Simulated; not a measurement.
# C3H12BNSi: one molecule under many settings

Aim: run C3H12BNSi under a spread of inputs, and see what each costs and gives.

Method: the settings change from run to run; program: unnamed code, Gaussian basis.

1 further run of the same task is left out (it didn't finish). Runs told in other sessions of the task aren't counted.

### 1 The geometry

The geometry comes from an earlier relaxation with PBE0-D4 in a triple-zeta def2 set; it is a stationary point, not always the lowest conformer.

SMILES `BN[Si](C)(C)C`, 18 atoms, charge 0, spin multiplicity 1.

Atoms are counted from 1 here; the program's logs count them from 0.

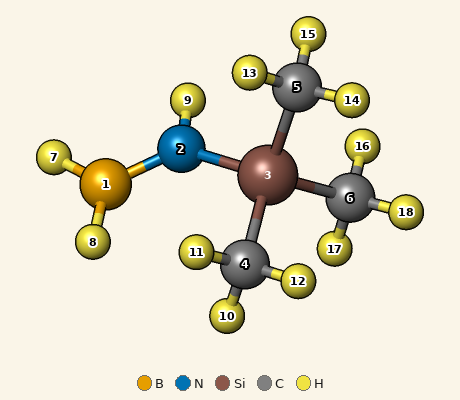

The geometry (boron amber, nitrogen blue, silicon brown, carbon grey, hydrogen yellow); atoms are numbered from 1 in the order of the file.

As a file:

| atom | x (Å) | y (Å) | z (Å) |
| --- | --- | --- | --- |
| B1 | 2.0895 | -0.5742 | 1.3870 |
| N2 | 0.8990 | 0.1348 | 1.2282 |
| Si3 | -0.2536 | 0.1072 | -0.1018 |
| C4 | 0.3440 | -1.0854 | -1.4010 |
| C5 | -0.3880 | 1.8373 | -0.7986 |
| C6 | -1.9158 | -0.4218 | 0.5720 |
| H7 | 2.7470 | -0.4170 | 2.3782 |
| H8 | 2.4467 | -1.3347 | 0.5326 |
| H9 | 0.6597 | 0.7587 | 1.9882 |
| H10 | 0.4355 | -2.0991 | -1.0055 |
| H11 | 1.3172 | -0.7919 | -1.8001 |
| H12 | -0.3684 | -1.1091 | -2.2306 |
| H13 | 0.5724 | 2.1741 | -1.1967 |
| H14 | -1.1228 | 1.8782 | -1.6074 |
| H15 | -0.7017 | 2.5517 | -0.0322 |
| H16 | -2.2560 | 0.2506 | 1.3646 |
| H17 | -1.8655 | -1.4311 | 0.9882 |
| H18 | -2.6767 | -0.4170 | -0.2133 |

### 2 B97M-V/6-31G

Options: coordinates scaled by 1.05.

Input file in.yaml:

```yaml
crystal:
  periodic: [false, false, false]
  atoms:
    - {symbol: B, position_ang: [2.193999, -0.602863, 1.456382]}
    - {symbol: N, position_ang: [0.943936, 0.141583, 1.289583]}
    - {symbol: Si, position_ang: [-0.266240, 0.112594, -0.106867]}
    - {symbol: C, position_ang: [0.361229, -1.139667, -1.471095]}
    - {symbol: C, position_ang: [-0.407387, 1.929179, -0.838570]}
    - {symbol: C, position_ang: [-2.011548, -0.442936, 0.600592]}
    - {symbol: H, position_ang: [2.884350, -0.437851, 2.497146]}
    - {symbol: H, position_ang: [2.569030, -1.401409, 0.559193]}
    - {symbol: H, position_ang: [0.692641, 0.796612, 2.087615]}
    - {symbol: H, position_ang: [0.457284, -2.204089, -1.055770]}
    - {symbol: H, position_ang: [1.383086, -0.831469, -1.890137]}
    - {symbol: H, position_ang: [-0.386847, -1.164560, -2.342118]}
    - {symbol: H, position_ang: [0.601051, 2.282776, -1.256562]}
    - {symbol: H, position_ang: [-1.178984, 1.972113, -1.687727]}
    - {symbol: H, position_ang: [-0.736827, 2.679244, -0.033772]}
    - {symbol: H, position_ang: [-2.368851, 0.263136, 1.432816]}
    - {symbol: H, position_ang: [-1.958728, -1.502612, 1.037640]}
    - {symbol: H, position_ang: [-2.810573, -0.437810, -0.223957]}
basis:
  gaussian: {orbitals: 6-31G}
hamiltonian: {xc: {name: B97M-V}}
```

Command:

```console
$ dft run in.yaml --threads 4 --pin off --events-out ev --progress --plain --max-ram 11315MiB
```

What it wrote:

```text
Functional definition: B97M-V
  name "B97M-V"
  cite "Mardirossian & Head-Gordon, J. Chem. Phys. 142, 074111 (2015) doi:10.1063/1.4907719"
  cite "Becke, J. Chem. Phys. 107, 8554 (1997) doi:10.1063/1.475007"
  cite "Vydrov & Van Voorhis, J. Chem. Phys. 133, 244103 (2010) doi:10.1063/1.3521275"
  # Of w^i u^j: cxij and so on, Table III.
  parameter cx00 = 1.000
  parameter cx01 = 1.308
  parameter cx02 = 1.901
  parameter cx10 = 0.416
  parameter cx11 = 3.070
  parameter css00 = 1.000
  parameter css02 = -1.855
  parameter css10 = -5.668
  parameter css32 = -20.497
  parameter css42 = -20.364
  parameter cos00 = 1.000
  parameter cos01 = 1.573
  parameter cos03 = -6.298
  parameter cos10 = 2.535
  parameter cos32 = -6.427
  parameter b = 6.0
  parameter c = 0.01
  gx(w, u) = cx00 + cx01*u + cx02*u^2 + (cx10 + cx11*u)*w
  gss(w, u) = css00 + css02*u^2 + css10*w + (css32*w^3 + css42*w^4)*u^2
  gos(w, u) = cos00 + cos01*u + cos03*u^3 + cos10*w + cos32*w^3*u^2
  exchange = spin_sum(e_x_unif_s*gx(b97_w, b97_u_x))
  correlation = spin_sum(e_c_pw_mod_same_spin*gss(b97_w, b97_u_same))
      + integral(e_c_pw_mod_opposite_spin*gos(b97_w_opposite, b97_u_opposite)) + vv10(b, c)
1163 factors; integrals over basis functions are off by at most 2.5e-4 eV
mean field evaluation 1: about -13335.0495 eV, gradient 7.4e1 eV
mean field evaluation 2: about -13316.4040 eV, gradient 1.1e2 eV
mean field evaluation 4: about -13347.9435 eV, gradient 4.9e0 eV
mean field evaluation 8: about -13347.9680 eV, gradient 2.1e-1 eV
mean field evaluation 16: about -13347.9681 eV, gradient 4.1e-5 eV
mean field -13347.96813709 eV, -490.5287814604 hartree, gradient 4.1e-5 eV, S^2 0.000000; 0 other end points of the search recorded, 0 dependent functions left out
reference -13347.96818898 eV, -490.5287833674 hartree; 28, 28 occupied and 54, 54 virtual orbitals, 1163 factors
Total energy: -13347.96818898 eV, -490.5287833674 hartree
```

It took 3.8 s on 4 threads of Arm Neoverse V2, shared host.

### 3 B2PLYP/aug-cc-pVDZ

This run has charge +1, multiplicity 2.

Input file in.yaml:

```yaml
crystal:
  periodic: [false, false, false]
  atoms:
    - {symbol: B, position_ang: [2.089523, -0.574155, 1.387031]}
    - {symbol: N, position_ang: [0.898987, 0.134841, 1.228174]}
    - {symbol: Si, position_ang: [-0.253562, 0.107232, -0.101778]}
    - {symbol: C, position_ang: [0.344028, -1.085397, -1.401043]}
    - {symbol: C, position_ang: [-0.387987, 1.837314, -0.798639]}
    - {symbol: C, position_ang: [-1.915760, -0.421843, 0.571992]}
    - {symbol: H, position_ang: [2.747000, -0.417001, 2.378235]}
    - {symbol: H, position_ang: [2.446695, -1.334675, 0.532565]}
    - {symbol: H, position_ang: [0.659658, 0.758678, 1.988205]}
    - {symbol: H, position_ang: [0.435509, -2.099132, -1.005495]}
    - {symbol: H, position_ang: [1.317225, -0.791875, -1.800130]}
    - {symbol: H, position_ang: [-0.368426, -1.109104, -2.230589]}
    - {symbol: H, position_ang: [0.572430, 2.174072, -1.196726]}
    - {symbol: H, position_ang: [-1.122842, 1.878203, -1.607359]}
    - {symbol: H, position_ang: [-0.701740, 2.551661, -0.032164]}
    - {symbol: H, position_ang: [-2.256048, 0.250605, 1.364587]}
    - {symbol: H, position_ang: [-1.865455, -1.431059, 0.988228]}
    - {symbol: H, position_ang: [-2.676736, -0.416962, -0.213293]}
basis:
  gaussian: {orbitals: aug-cc-pVDZ}
total_charge: 1
magnetization: {spin_polarized: true, initial_magnetization: 1}
hamiltonian: {xc: {name: B2PLYP}}
```

Launched as before.

What it wrote:

```text
Functional definition: B2PLYP
  name "B2PLYP"
  cite "Grimme, J. Chem. Phys. 124, 034108 (2006) doi:10.1063/1.2148954"
  cite "Becke, Phys. Rev. A 38, 3098 (1988) doi:10.1103/PhysRevA.38.3098"
  cite "Lee, Yang & Parr, Phys. Rev. B 37, 785 (1988) doi:10.1103/PhysRevB.37.785"
  parameter a = 0.53
  parameter c = 0.27
  exchange = (1 - a)*b88_x + a*exact_x
  correlation = (1 - c)*lyp_c + c*(mp2_os + mp2_ss)
2456 factors; integrals over basis functions are off by at most 8.3e-4 eV
mean field evaluation 1: about -13305.5845 eV, gradient 6.6e1 eV
mean field evaluation 2: about -13305.6001 eV, gradient 6.6e1 eV
mean field evaluation 4: about -13323.6378 eV, gradient 1.7e1 eV
mean field evaluation 8: about -13326.7906 eV, gradient 2.1e0 eV
mean field evaluation 16: about -13326.9441 eV, gradient 1.1e-1 eV
mean field evaluation 32: about -13326.9442 eV, gradient 1.6e-5 eV
mean field evaluation 64: about -13307.4819 eV, gradient 6.0e1 eV
mean field evaluation 96: about -13326.9436 eV, gradient 2.3e-1 eV
mean field -13326.94418402 eV, -489.7561654353 hartree, gradient 8.8e-6 eV, S^2 0.765520; 8 other end points of the search recorded, 0 dependent functions left out
10 core orbitals not correlated: weight in the atoms' cores, before any rotation towards them, 1.000 or more for the frozen orbitals, at most 0.000 for the correlated occupied ones
reference -13326.94442031 eV, -489.7561741192 hartree; 18, 17 occupied and 222, 223 virtual orbitals, 2456 factors
second order -26.79169419 eV of doubles, -0.00000000 eV of singles
Total energy: -13334.17817774 eV, -490.0220098015 hartree
```

Wall time 35 s (4 threads of Arm Neoverse V2, shared host); peak memory 1.6 GiB.

⟨S²⟩ 0.766.

### 4 wB97/6-31++G**

Set apart from the defaults: atoms shaken by 0.03 Å.

Input file in.yaml:

```yaml
crystal:
  periodic: [false, false, false]
  atoms:
    - {symbol: B, position_ang: [2.128127, -0.538837, 1.385279]}
    - {symbol: N, position_ang: [0.889234, 0.114992, 1.265379]}
    - {symbol: Si, position_ang: [-0.244239, 0.101218, -0.070090]}
    - {symbol: C, position_ang: [0.369902, -1.110475, -1.345211]}
    - {symbol: C, position_ang: [-0.363241, 1.867868, -0.802019]}
    - {symbol: C, position_ang: [-1.902221, -0.438564, 0.585608]}
    - {symbol: H, position_ang: [2.750566, -0.392620, 2.405007]}
    - {symbol: H, position_ang: [2.412296, -1.356585, 0.572911]}
    - {symbol: H, position_ang: [0.625962, 0.806173, 1.997896]}
    - {symbol: H, position_ang: [0.472780, -2.067130, -1.037184]}
    - {symbol: H, position_ang: [1.310826, -0.808681, -1.762139]}
    - {symbol: H, position_ang: [-0.384906, -1.137230, -2.258555]}
    - {symbol: H, position_ang: [0.552679, 2.169868, -1.181749]}
    - {symbol: H, position_ang: [-1.100601, 1.906532, -1.624150]}
    - {symbol: H, position_ang: [-0.711411, 2.549211, -0.047434]}
    - {symbol: H, position_ang: [-2.304405, 0.250124, 1.368493]}
    - {symbol: H, position_ang: [-1.868822, -1.402375, 0.967678]}
    - {symbol: H, position_ang: [-2.680652, -0.399180, -0.257230]}
basis:
  gaussian: {orbitals: "6-31++G**"}
hamiltonian: {xc: {name: wB97}}
output: {forces: true}
```

Launched as before.

What it wrote:

```text
Functional definition: wB97
  name "wB97"
  cite "Chai & Head-Gordon, J. Chem. Phys. 128, 084106 (2008) doi:10.1063/1.2834918"
  cite "Becke, J. Chem. Phys. 107, 8554 (1997) doi:10.1063/1.475007"
  parameter omega = 0.4/bohr
  parameter cx1 = 1.13116
  parameter cx2 = -2.74915
  parameter cx3 = 12.0900
  parameter cx4 = -5.71642
  parameter css1 = -2.55352
  parameter css2 = 11.8926
  parameter css3 = -26.9452
  parameter css4 = 17.0927
  parameter cos1 = 3.99051
  parameter cos2 = -17.0066
  parameter cos3 = 1.07292
  parameter cos4 = 8.88211
  # The coefficients of nought are those of the uniform gas.
  exchange = spin_sum(e_x_unif_sr(omega)*poly(b97_u_x, 1, cx1, cx2, cx3, cx4)) + exact_x_lr(omega)
  correlation = spin_sum(e_c_pw_same_spin*poly(b97_u_same, 1, css1, css2, css3, css4))
      + integral(e_c_pw_opposite_spin*poly(b97_u_opposite, 1, cos1, cos2, cos3, cos4))
1940 factors; their error is unknown
723 factors; integrals over basis functions are off by at most 1.7e-5 eV
mean field evaluation 1: about -13341.8399 eV, gradient 6.7e1 eV
mean field evaluation 2: about -13346.2962 eV, gradient 5.1e1 eV
mean field evaluation 4: about -13351.7258 eV, gradient 2.3e0 eV
mean field evaluation 8: about -13351.7412 eV, gradient 8.9e-2 eV
mean field evaluation 16: about -13351.6407 eV, gradient 6.7e-5 eV
mean field -13351.64073726 eV, -490.6637470271 hartree, gradient 6.7e-5 eV, S^2 0.000000; 0 other end points of the search recorded, 0 dependent functions left out
the calculation of the forces begins
reference -13351.64070964 eV, -490.6637460120 hartree; 28, 28 occupied and 162, 162 virtual orbitals, 1940 factors
Total energy: -13351.64070964 eV, -490.6637460120 hartree
Atom 0 at     2.128127    -0.538837     1.385279 Å, force    -0.553381    -0.202940     0.836988 eV/Å
Atom 1 at     0.889234     0.114992     1.265379 Å, force    -0.068096     1.179371     0.766841 eV/Å
Atom 2 at    -0.244239     0.101218    -0.070090 Å, force    -0.242217     0.431868    -0.652885 eV/Å
Atom 3 at     0.369902    -1.110475    -1.345211 Å, force    -2.368752     3.033707    -3.014431 eV/Å
Atom 4 at    -0.363241     1.867868    -0.802019 Å, force    -2.130676    -1.918393     0.324115 eV/Å
Atom 5 at    -1.902221    -0.438564     0.585608 Å, force    -1.665726     2.763052    -1.500448 eV/Å
Atom 6 at     2.750566    -0.392620     2.405007 Å, force     0.245403     0.117027    -0.155574 eV/Å
Atom 7 at     2.412296    -1.356585     0.572911 Å, force     0.320888    -0.102598    -0.368409 eV/Å
Atom 8 at     0.625962     0.806173     1.997896 Å, force     0.490225    -0.826749    -0.565143 eV/Å
Atom 9 at     0.472780    -2.067130    -1.037184 Å, force     0.284572    -3.496671     1.361480 eV/Å
Atom 10 at     1.310826    -0.808681    -1.762139 Å, force     0.786122     0.339178    -0.322846 eV/Å
Atom 11 at    -0.384906    -1.137230    -2.258555 Å, force     1.367785     0.130903     1.782505 eV/Å
Atom 12 at     0.552679     2.169868    -1.181749 Å, force     2.128925     0.821444    -0.764710 eV/Å
Atom 13 at    -1.100601     1.906532    -1.624150 Å, force     0.153719    -0.093080     0.172939 eV/Å
Atom 14 at    -0.711411     2.549211    -0.047434 Å, force    -0.106682     0.615154     0.555151 eV/Å
Atom 15 at    -2.304405     0.250124     1.368493 Å, force     0.344613    -0.416344    -0.353209 eV/Å
Atom 16 at    -1.868822    -1.402375     0.967678 Å, force     0.017296    -2.193745     0.877627 eV/Å
Atom 17 at    -2.680652    -0.399180    -0.257230 Å, force     0.995981    -0.181183     1.020009 eV/Å
Dipole moment:    -0.285237     0.180848    -0.082377 e Å
```

It took 7 s on 4 threads of Arm Neoverse V2, shared host; peak memory 0.52 GiB.

Largest force 4.889 eV/Å, dipole 1.67 D.

### 5 r2SCANh/aug-cc-pVDZ

Input file in.yaml:

```yaml
crystal:
  periodic: [false, false, false]
  atoms:
    - {symbol: B, position_ang: [2.089523, -0.574155, 1.387031]}
    - {symbol: N, position_ang: [0.898987, 0.134841, 1.228174]}
    - {symbol: Si, position_ang: [-0.253562, 0.107232, -0.101778]}
    - {symbol: C, position_ang: [0.344028, -1.085397, -1.401043]}
    - {symbol: C, position_ang: [-0.387987, 1.837314, -0.798639]}
    - {symbol: C, position_ang: [-1.915760, -0.421843, 0.571992]}
    - {symbol: H, position_ang: [2.747000, -0.417001, 2.378235]}
    - {symbol: H, position_ang: [2.446695, -1.334675, 0.532565]}
    - {symbol: H, position_ang: [0.659658, 0.758678, 1.988205]}
    - {symbol: H, position_ang: [0.435509, -2.099132, -1.005495]}
    - {symbol: H, position_ang: [1.317225, -0.791875, -1.800130]}
    - {symbol: H, position_ang: [-0.368426, -1.109104, -2.230589]}
    - {symbol: H, position_ang: [0.572430, 2.174072, -1.196726]}
    - {symbol: H, position_ang: [-1.122842, 1.878203, -1.607359]}
    - {symbol: H, position_ang: [-0.701740, 2.551661, -0.032164]}
    - {symbol: H, position_ang: [-2.256048, 0.250605, 1.364587]}
    - {symbol: H, position_ang: [-1.865455, -1.431059, 0.988228]}
    - {symbol: H, position_ang: [-2.676736, -0.416962, -0.213293]}
basis:
  gaussian: {orbitals: aug-cc-pVDZ}
hamiltonian: {xc: {name: r2SCANh}}
```

Same command.

What it wrote:

```text
Functional definition: r2SCANh
  name "r2SCANh"
  cite "Bursch, Neugebauer, Ehlert & Grimme, J. Chem. Phys. 156, 134105 (2022) doi:10.1063/5.0086040"
  cite "Furness, Kaplan, Ning, Perdew & Sun, J. Phys. Chem. Lett. 11, 8208 (2020) doi:10.1021/acs.jpclett.0c02405"
  cite "Furness, Kaplan, Ning, Perdew & Sun, J. Phys. Chem. Lett. 11, 9248 (2020) doi:10.1021/acs.jpclett.0c03077"
  parent r2scan
  parameter a = 0.1
  parameter k0 = 0.174
  parameter k1 = 0.065
  parameter a1 = 4.9479
  exchange = (1 - a)*r2scan_x(k0 = k0, k1 = k1, a1 = a1) + a*exact_x
  correlation = r2scan_c
2240 factors; their error is unknown
mean field evaluation 1: about -13327.2210 eV, gradient 9.9e1 eV
mean field evaluation 2: about -13310.7086 eV, gradient 1.2e2 eV
mean field evaluation 4: about -13349.3180 eV, gradient 6.5e0 eV
mean field evaluation 8: about -13349.4200 eV, gradient 3.9e-1 eV
mean field evaluation 16: about -13349.3915 eV, gradient 1.6e-4 eV
mean field -13349.39147586 eV, -490.5810881955 hartree, gradient 4.3e-5 eV, S^2 0.000000; 0 other end points of the search recorded, 0 dependent functions left out
reference -13349.39152460 eV, -490.5810899864 hartree; 28, 28 occupied and 222, 222 virtual orbitals, 2240 factors
Total energy: -13349.39152460 eV, -490.5810899864 hartree
```

Run time: 7 s. Hardware: 4 threads of Arm Neoverse V2, shared host; peak memory 0.72 GiB.

### 6 r2SCANh/def2-SVPD

This run has atoms shaken by 0.03 Å.

Input file in.yaml:

```yaml
crystal:
  periodic: [false, false, false]
  atoms:
    - {symbol: B, position_ang: [2.082999, -0.598912, 1.377531]}
    - {symbol: N, position_ang: [0.823561, 0.172055, 1.217139]}
    - {symbol: Si, position_ang: [-0.253461, 0.112461, -0.074089]}
    - {symbol: C, position_ang: [0.328487, -1.100261, -1.371768]}
    - {symbol: C, position_ang: [-0.378286, 1.866126, -0.798200]}
    - {symbol: C, position_ang: [-1.963206, -0.420742, 0.564843]}
    - {symbol: H, position_ang: [2.709956, -0.418591, 2.368050]}
    - {symbol: H, position_ang: [2.475332, -1.334976, 0.529321]}
    - {symbol: H, position_ang: [0.675091, 0.778343, 1.925682]}
    - {symbol: H, position_ang: [0.433940, -2.146814, -1.041807]}
    - {symbol: H, position_ang: [1.336928, -0.843844, -1.717980]}
    - {symbol: H, position_ang: [-0.437117, -1.099086, -2.187397]}
    - {symbol: H, position_ang: [0.576630, 2.192228, -1.205873]}
    - {symbol: H, position_ang: [-1.118499, 1.936219, -1.632472]}
    - {symbol: H, position_ang: [-0.705913, 2.555974, -0.017002]}
    - {symbol: H, position_ang: [-2.259212, 0.243824, 1.338300]}
    - {symbol: H, position_ang: [-1.846347, -1.459537, 1.008721]}
    - {symbol: H, position_ang: [-2.673886, -0.395171, -0.184719]}
basis:
  gaussian: {orbitals: def2-SVPD}
hamiltonian: {xc: {name: r2SCANh}}
output: {forces: true}
```

Same command.

What it wrote:

```text
Functional definition: r2SCANh
  name "r2SCANh"
  cite "Bursch, Neugebauer, Ehlert & Grimme, J. Chem. Phys. 156, 134105 (2022) doi:10.1063/5.0086040"
  cite "Furness, Kaplan, Ning, Perdew & Sun, J. Phys. Chem. Lett. 11, 8208 (2020) doi:10.1021/acs.jpclett.0c02405"
  cite "Furness, Kaplan, Ning, Perdew & Sun, J. Phys. Chem. Lett. 11, 9248 (2020) doi:10.1021/acs.jpclett.0c03077"
  parent r2scan
  parameter a = 0.1
  parameter k0 = 0.174
  parameter k1 = 0.065
  parameter a1 = 4.9479
  exchange = (1 - a)*r2scan_x(k0 = k0, k1 = k1, a1 = a1) + a*exact_x
  correlation = r2scan_c
1837 factors; their error is unknown
mean field evaluation 1: about -13326.5532 eV, gradient 8.3e1 eV
mean field evaluation 2: about -13315.2146 eV, gradient 1.0e2 eV
mean field evaluation 4: about -13342.2044 eV, gradient 4.5e0 eV
mean field evaluation 8: about -13342.2546 eV, gradient 2.9e-1 eV
mean field evaluation 16: about -13342.2277 eV, gradient 1.8e-4 eV
mean field -13342.22767091 eV, -490.3178232191 hartree, gradient 1.0e-5 eV, S^2 0.000000; 0 other end points of the search recorded, 0 dependent functions left out
the calculation of the forces begins
reference -13342.22768600 eV, -490.3178237736 hartree; 28, 28 occupied and 192, 192 virtual orbitals, 1837 factors
Total energy: -13342.22768600 eV, -490.3178237736 hartree
Atom 0 at     2.082999    -0.598912     1.377531 Å, force    -2.268201     1.570024    -0.288510 eV/Å
Atom 1 at     0.823561     0.172055     1.217139 Å, force     4.517154    -3.923675    -0.970115 eV/Å
Atom 2 at    -0.253461     0.112461    -0.074089 Å, force    -1.920129     0.062527    -1.777237 eV/Å
Atom 3 at     0.328487    -1.100261    -1.371768 Å, force    -0.275328    -0.303736    -0.151754 eV/Å
Atom 4 at    -0.378286     1.866126    -0.798200 Å, force    -0.700267    -0.659935    -0.501261 eV/Å
Atom 5 at    -1.963206    -0.420742     0.564843 Å, force     2.897045    -1.452267     1.204005 eV/Å
Atom 6 at     2.709956    -0.418591     2.368050 Å, force     0.227593     0.062062     0.388700 eV/Å
Atom 7 at     2.475332    -1.334976     0.529321 Å, force    -0.101553    -0.212503    -0.232244 eV/Å
Atom 8 at     0.675091     0.778343     1.925682 Å, force    -0.732418     2.474674     2.973361 eV/Å
Atom 9 at     0.433940    -2.146814    -1.041807 Å, force    -0.256942     0.150488     0.228469 eV/Å
Atom 10 at     1.336928    -0.843844    -1.717980 Å, force    -0.126434     0.225497    -0.436352 eV/Å
Atom 11 at    -0.437117    -1.099086    -2.187397 Å, force     0.710351     0.081099     0.214581 eV/Å
Atom 12 at     0.576630     2.192228    -1.205873 Å, force     0.343181     0.181881     0.012602 eV/Å
Atom 13 at    -1.118499     1.936219    -1.632472 Å, force     0.311325    -0.102038     0.471715 eV/Å
Atom 14 at    -0.705913     2.555974    -0.017002 Å, force     0.027082     0.248802     0.119973 eV/Å
Atom 15 at    -2.259212     0.243824     1.338300 Å, force    -0.476699     0.771130     1.071618 eV/Å
Atom 16 at    -1.846347    -1.459537     1.008721 Å, force    -0.347591     0.992960    -0.496278 eV/Å
Atom 17 at    -2.673886    -0.395171    -0.184719 Å, force    -1.828168    -0.166990    -1.831274 eV/Å
Dipole moment:    -0.174036     0.134819    -0.007828 e Å
```

Run time: 6.5 s. Hardware: 4 threads of Arm Neoverse V2, shared host; peak memory 0.77 GiB.

Largest force 6.061 eV/Å, dipole 1.06 D.

[end of part 1 of 2]
